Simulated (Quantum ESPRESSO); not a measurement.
# AlP (F-43m): zone-centre phonons

Aim: the zone-centre modes of AlP (F-43m).

Method: DFT LDA, scalar-relativistic, plane waves, PseudoDojo norm-conserving pseudopotentials, in Quantum ESPRESSO 7.5.

The database entry behind the starting cell differs from later determinations by our own check (0.1 to 0.3 % short, probably kX units), so it need not match the best structure at ambient conditions.

## (1) The starting structure

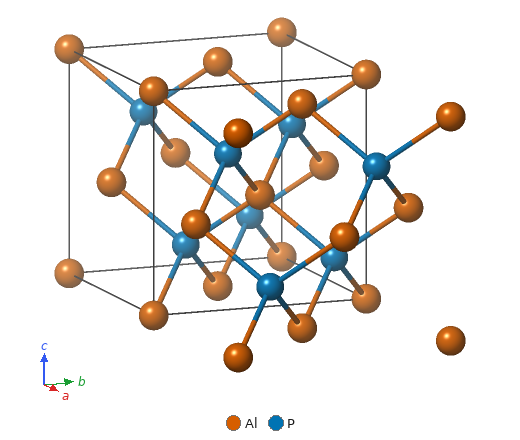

The cell as given, slightly off an axis (aluminium orange, phosphorus blue). 2×1×1 cells are drawn. This picture shows the conventional cell, with its axes. Bonds to atoms that aren't drawn are left out. Some periodic images of atoms are drawn too.

## (2) A probe with smearing

A cheap run with smearing and empty bands tells whether the crystal has a gap, which decides between fixed occupations and smearing later on.

probe.in reads:

```
&CONTROL
  calculation = 'scf'
  prefix      = 'x'
  outdir      = './tmp'
  pseudo_dir  = './pseudo'
  tprnfor     = .true.
  tstress     = .true.
  verbosity   = 'high'
/
&SYSTEM
  ibrav       = 0
  nat         = 2
  ntyp        = 2
  ecutwfc     = 48.0
  occupations = 'smearing'
  smearing    = 'gaussian'
  degauss     = 0.01
/
&ELECTRONS
  conv_thr         = 1.0d-07
  mixing_beta      = 0.7
  electron_maxstep = 100
/
ATOMIC_SPECIES
 Al     26.9815  Al.upf
 P      30.9738  P.upf
CELL_PARAMETERS angstrom
     0.000000000    2.725500000    2.725500000
     2.725500000    0.000000000    2.725500000
     2.725500000    2.725500000    0.000000000
ATOMIC_POSITIONS crystal
 Al     0.000000000   0.000000000   0.000000000
 P      0.250000000   0.250000000   0.250000000
K_POINTS automatic
 6 6 6 0 0 0
```

Launch:

```sh
$ OMP_NUM_THREADS=1 mpirun -n 4 pw.x -nk 4 -in probe.in > probe.out
```

The program printed:

```text
[banners, grids, parts of the stress and lines that vanish by symmetry left out]
Program PWSCF v.7.5
     Message from routine setup:
     using ibrav=0 with symmetry is DISCOURAGED, use correct ibrav instead
[...]
kinetic-energy cutoff     =      48.0000  Ry
     charge density cutoff     =     192.0000  Ry
     scf convergence threshold =      1.0E-07
[...]
Exchange-correlation= SLA  PW   NOGX NOGC
                           (   1   4   0   0   0   0   0)
[...]
24 Sym. Ops. (no inversion) found
[...]
(     0          1          0      )
                  (     0          0          1      )
[...]
( -0.0000000  1.0000000  0.0000000 )
                  ( -0.0000000  0.0000000  1.0000000 )
[...]
(     1          0         -1      )
                  (     0          0         -1      )
[...]
(  0.0000000  1.0000000 -0.0000000 )
[...]
(     1         -1          0      )
                  (     0         -1          0      )
[...]
(  0.0000000 -0.0000000  1.0000000 )
                  (  0.0000000 -1.0000000  0.0000000 )
[...]
number of k points=    16  Gaussian smearing, width (Ry)=  0.0100
[...]
End of self-consistent calculation
[...]
the Fermi energy is     5.7583 ev
!    total energy              =     -18.72366792 Ry
[...]
convergence has been achieved in   6 iterations
[...]
atom    1 type  1   force =     0.00000000    0.00000000    0.00000000
     atom    2 type  2   force =    -0.00000000    0.00000000   -0.00000000
[...]
Total force =     0.000000     Total SCF correction =     0.000000
[...]
total   stress  (Ry/bohr**3)                   (kbar)     P=      -11.40
[...]
XML data file, charge density, pseudopotentials, collected wavefunctions

   JOB DONE.
```

Elapsed: 5.9 s, on 4 MPI ranks of Intel Xeon at 2.50GHz (Skylake/Cascade Lake), shared host.

This step gave:

```yaml
volume_per_atom: 20.25 Å³
pressure: -1.140 GPa
gap_on_the_k_mesh: 1.441 eV
```

A gap of 1.4 eV opens on this mesh, so the crystal is taken as an insulator; the start stands at -1.1 GPa.

## (3) Relaxation

The relaxation runs at a cutoff a fifth above that of the response, since stress converges more slowly with the basis than frequencies do. Forces and stress are brought to rest with tight thresholds.

relax.in reads:

```
&CONTROL
  calculation   = 'vc-relax'
  prefix        = 'x'
  outdir        = './tmp'
  pseudo_dir    = './pseudo'
  tprnfor       = .true.
  tstress       = .true.
  forc_conv_thr = 2.0d-05
  etot_conv_thr = 1.0d-07
  nstep         = 40
/
&SYSTEM
  ibrav       = 0
  nat         = 2
  ntyp        = 2
  ecutwfc     = 58
  occupations = 'fixed'
  nbnd        = 6
/
&ELECTRONS
  conv_thr         = 1.0d-11
  mixing_beta      = 0.7
  electron_maxstep = 100
/
&IONS
/
&CELL
  press_conv_thr = 0.2
/
ATOMIC_SPECIES
 Al     26.9815  Al.upf
 P      30.9738  P.upf
CELL_PARAMETERS angstrom
     0.000000000    2.725500000    2.725500000
     2.725500000    0.000000000    2.725500000
     2.725500000    2.725500000    0.000000000
ATOMIC_POSITIONS crystal
 Al     0.000000000   0.000000000   0.000000000
 P      0.250000000   0.250000000   0.250000000
K_POINTS automatic
 8 8 8 0 0 0
```

Launch:

```sh
$ OMP_NUM_THREADS=1 mpirun -n 4 pw.x -nk 4 -in relax.in > relax.out
```

The program printed:

```text
[banners, grids, parts of the stress and lines that vanish by symmetry left out]
[banner, memory and clock lines left out]
Program PWSCF v.7.5

[...]
kinetic-energy cutoff     =      58.0000  Ry
     charge density cutoff     =     232.0000  Ry
     scf convergence threshold =      1.0E-11
[...]
energy convergence thresh.=      1.0E-07
     force convergence thresh. =      2.0E-05
     press convergence thresh. =      2.0E-01
     Exchange-correlation= SLA  PW   NOGX NOGC
                           (   1   4   0   0   0   0   0)
[...]
24 Sym. Ops. (no inversion) found
[...]
number of k points=    29
[...]
End of self-consistent calculation
[...]
highest occupied, lowest unoccupied level (ev):     4.8851    6.3301
!    total energy              =     -18.72431541 Ry
[...]
convergence has been achieved in  11 iterations
[...]
atom    1 type  1   force =    -0.00000000    0.00000000    0.00000000
     atom    2 type  2   force =     0.00000000    0.00000000    0.00000000
     Total force =     0.000000     Total SCF correction =     0.000000
[...]
total   stress  (Ry/bohr**3)                   (kbar)     P=      -11.75
[...]
number of bfgs steps    =   0
[...]
CELL_PARAMETERS (angstrom)
[...]
ATOMIC_POSITIONS (crystal)
Al               0.0000000000       -0.0000000000       -0.0000000000
P                0.2500000000        0.2500000000        0.2500000000
[...]
New effective cutoffs (rho, wfc):  231.60   58.23
[...]
End of self-consistent calculation
[...]
highest occupied, lowest unoccupied level (ev):     4.9425    6.3763
!    total energy              =     -18.72441743 Ry
[...]
convergence has been achieved in   5 iterations
[...]
atom    1 type  1   force =     0.00000000   -0.00000000   -0.00000000
     atom    2 type  2   force =    -0.00000000    0.00000000    0.00000000
     Total force =     0.000000     Total SCF correction =     0.000000
[...]
total   stress  (Ry/bohr**3)                   (kbar)     P=       -6.60
[...]
number of bfgs steps    =   1
[...]
CELL_PARAMETERS (angstrom)
[...]
ATOMIC_POSITIONS (crystal)
Al              -0.0000000000       -0.0000000000        0.0000000000
P                0.2500000000        0.2500000000        0.2500000000
[...]
New effective cutoffs (rho, wfc):  232.78   58.52
[...]
End of self-consistent calculation
[...]
highest occupied, lowest unoccupied level (ev):     5.0162    6.4355
!    total energy              =     -18.72446320 Ry
[...]
convergence has been achieved in   6 iterations
[...]
atom    1 type  1   force =    -0.00000000   -0.00000000   -0.00000000
     atom    2 type  2   force =     0.00000000    0.00000000    0.00000000
     Total force =     0.000000     Total SCF correction =     0.000000
[...]
total   stress  (Ry/bohr**3)                   (kbar)     P=        0.14
[...]
number of bfgs steps    =   2
[...]
CELL_PARAMETERS (angstrom)
[...]
ATOMIC_POSITIONS (crystal)
Al              -0.0000000000       -0.0000000000        0.0000000000
P                0.2500000000        0.2500000000        0.2500000000
[...]
New effective cutoffs (rho, wfc):  232.76   58.52
[...]
End of self-consistent calculation
[...]
highest occupied, lowest unoccupied level (ev):     5.0147    6.4343
!    total energy              =     -18.72446322 Ry
[...]
convergence has been achieved in   5 iterations
[...]
atom    1 type  1   force =    -0.00000000   -0.00000000   -0.00000000
     atom    2 type  2   force =    -0.00000000   -0.00000000    0.00000000
     Total force =     0.000000     Total SCF correction =     0.000000
[...]
total   stress  (Ry/bohr**3)                   (kbar)     P=       -0.00
[...]
bfgs converged in   4 scf cycles and   3 bfgs steps
[...]
End of BFGS Geometry Optimization
     Final enthalpy           =     -18.7244632225 Ry
     File ./tmp/x.bfgs deleted, as requested
[...]
CELL_PARAMETERS (angstrom)
[...]
ATOMIC_POSITIONS (crystal)
Al              -0.0000000000       -0.0000000000        0.0000000000
P                0.2500000000        0.2500000000        0.2500000000
[...]
Final scf calculation at the relaxed structure.
[...]
kinetic-energy cutoff     =      58.0000  Ry
     charge density cutoff     =     232.0000  Ry
     scf convergence threshold =      1.0E-13
[...]
press convergence thresh. =      2.0E-01
     Exchange-correlation= SLA  PW   NOGX NOGC
                           (   1   4   0   0   0   0   0)
[...]
24 Sym. Ops. (no inversion) found
[...]
number of k points=    29
[...]
c_bands:  1 eigenvalues not converged
[...]
End of self-consistent calculation
[...]
highest occupied, lowest unoccupied level (ev):     5.0147    6.4343
!    total energy              =     -18.72446274 Ry
[...]
convergence has been achieved in  12 iterations
[...]
atom    1 type  1   force =    -0.00000000   -0.00000000   -0.00000000
     atom    2 type  2   force =     0.00000000    0.00000000    0.00000000
     Total force =     0.000000     Total SCF correction =     0.000000
[...]
total   stress  (Ry/bohr**3)                   (kbar)     P=       -0.00
[...]
XML data file, charge density, pseudopotentials, collected wavefunctions
```

The job ended after 33 s (4 MPI ranks).

Step by step:

```tsv
step	energy less that of the first step (eV)	largest force (eV/Å)	pressure (GPa)	volume (Å³)
1	0.0000	0.0000	-1.18	40.49
2	-0.0014	0.0000	-0.66	40.25
3	-0.0020	0.0000	0.01	39.94
4	-0.0020	0.0000	0.00	39.95
5	-0.0020	0.0000	0.00	39.95
```

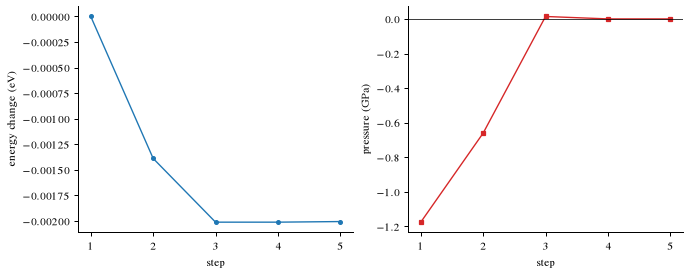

Energy and pressure along the relaxation.

```tsv
conventional cell, symmetrised	before	after	change
a (Å)	5.451	5.427	-0.4 %
b (Å)	5.451	5.427	-0.4 %
c (Å)	5.451	5.427	-0.4 %
volume (Å³/atom)	20.25	19.97	-1.3 %
```

Final coordinates:

```
CELL_PARAMETERS angstrom
0.00000 2.71328 2.71328
2.71328 0.00000 2.71328
2.71328 2.71328 0.00000
ATOMIC_POSITIONS crystal
Al 0.00000 0.00000 0.00000
P 0.25000 0.25000 0.25000
```

The last row of the table of steps is pw.x's closing run on a basis chosen anew for the final cell, so its energy can jump.

Numbers from this step:

```
volume per atom   : 19.97 Å³
pressure          : 0 GPa
gap on the k-mesh : 1.420 eV
```

The volume changes by -1.3 % from the cell with which this run began.

## (4) Self-consistent run for the response

Perturbation theory inherits every error of the wavefunctions, so the threshold is set near the limit of the arithmetic. With a gap, occupations are fixed, which also allows the response to an electric field.

scf.in reads:

```
&CONTROL
  calculation = 'scf'
  prefix      = 'x'
  outdir      = './tmp'
  pseudo_dir  = './pseudo'
  tprnfor     = .true.
  tstress     = .true.
/
&SYSTEM
  ibrav       = 0
  nat         = 2
  ntyp        = 2
  ecutwfc     = 48.0
  occupations = 'fixed'
  nbnd        = 6
/
&ELECTRONS
  conv_thr         = 1.0d-12
  mixing_beta      = 0.7
  electron_maxstep = 100
/
ATOMIC_SPECIES
 Al     26.9815  Al.upf
 P      30.9738  P.upf
CELL_PARAMETERS angstrom
     0.000000000    2.713277529    2.713277529
     2.713277529    0.000000000    2.713277529
     2.713277529    2.713277529    0.000000000
ATOMIC_POSITIONS crystal
 Al     0.000000000   0.000000000   0.000000000
 P      0.250000000   0.250000000   0.250000000
K_POINTS automatic
 8 8 8 0 0 0
```

Launch:

```sh
$ OMP_NUM_THREADS=1 mpirun -n 4 pw.x -nk 4 -in scf.in > scf.out
```

The program printed:

```text
[banners, grids, parts of the stress and lines that vanish by symmetry left out]
[banner, memory and clock lines left out]
Program PWSCF v.7.5

[...]
kinetic-energy cutoff     =      48.0000  Ry
     charge density cutoff     =     192.0000  Ry
     scf convergence threshold =      1.0E-12
[...]
Exchange-correlation= SLA  PW   NOGX NOGC
                           (   1   4   0   0   0   0   0)
[...]
24 Sym. Ops. (no inversion) found
[...]
number of k points=    29
[...]
End of self-consistent calculation
[...]
highest occupied, lowest unoccupied level (ev):     5.0148    6.4344
!    total energy              =     -18.72444046 Ry
[...]
convergence has been achieved in  12 iterations
[...]
atom    1 type  1   force =     0.00000000    0.00000000   -0.00000000
     atom    2 type  2   force =     0.00000000    0.00000000    0.00000000
     Total force =     0.000000     Total SCF correction =     0.000000
[...]
total   stress  (Ry/bohr**3)                   (kbar)     P=       -0.02
[...]
XML data file, charge density, pseudopotentials, collected wavefunctions
```

It took 17 s on 4 MPI ranks; 33 s of CPU time.

This step gave:

```yaml
pressure: -0.002 GPa
```

The cell stands at -0.002 GPa, close enough for phonons.

(Part 1 of 2 ends here.)

[Host names and launcher messages were left out of these logs when they were recorded.]

[Logs are printed without paths, hosts, clocks, repeated set-up lines and the standing remarks that a program may print on its own settings, such as how far it seeks lower states.]

[Hosts, paths, dates, database ids (printed as entryN), source tags and the programs' standing remarks are cut or masked in the printed files.]
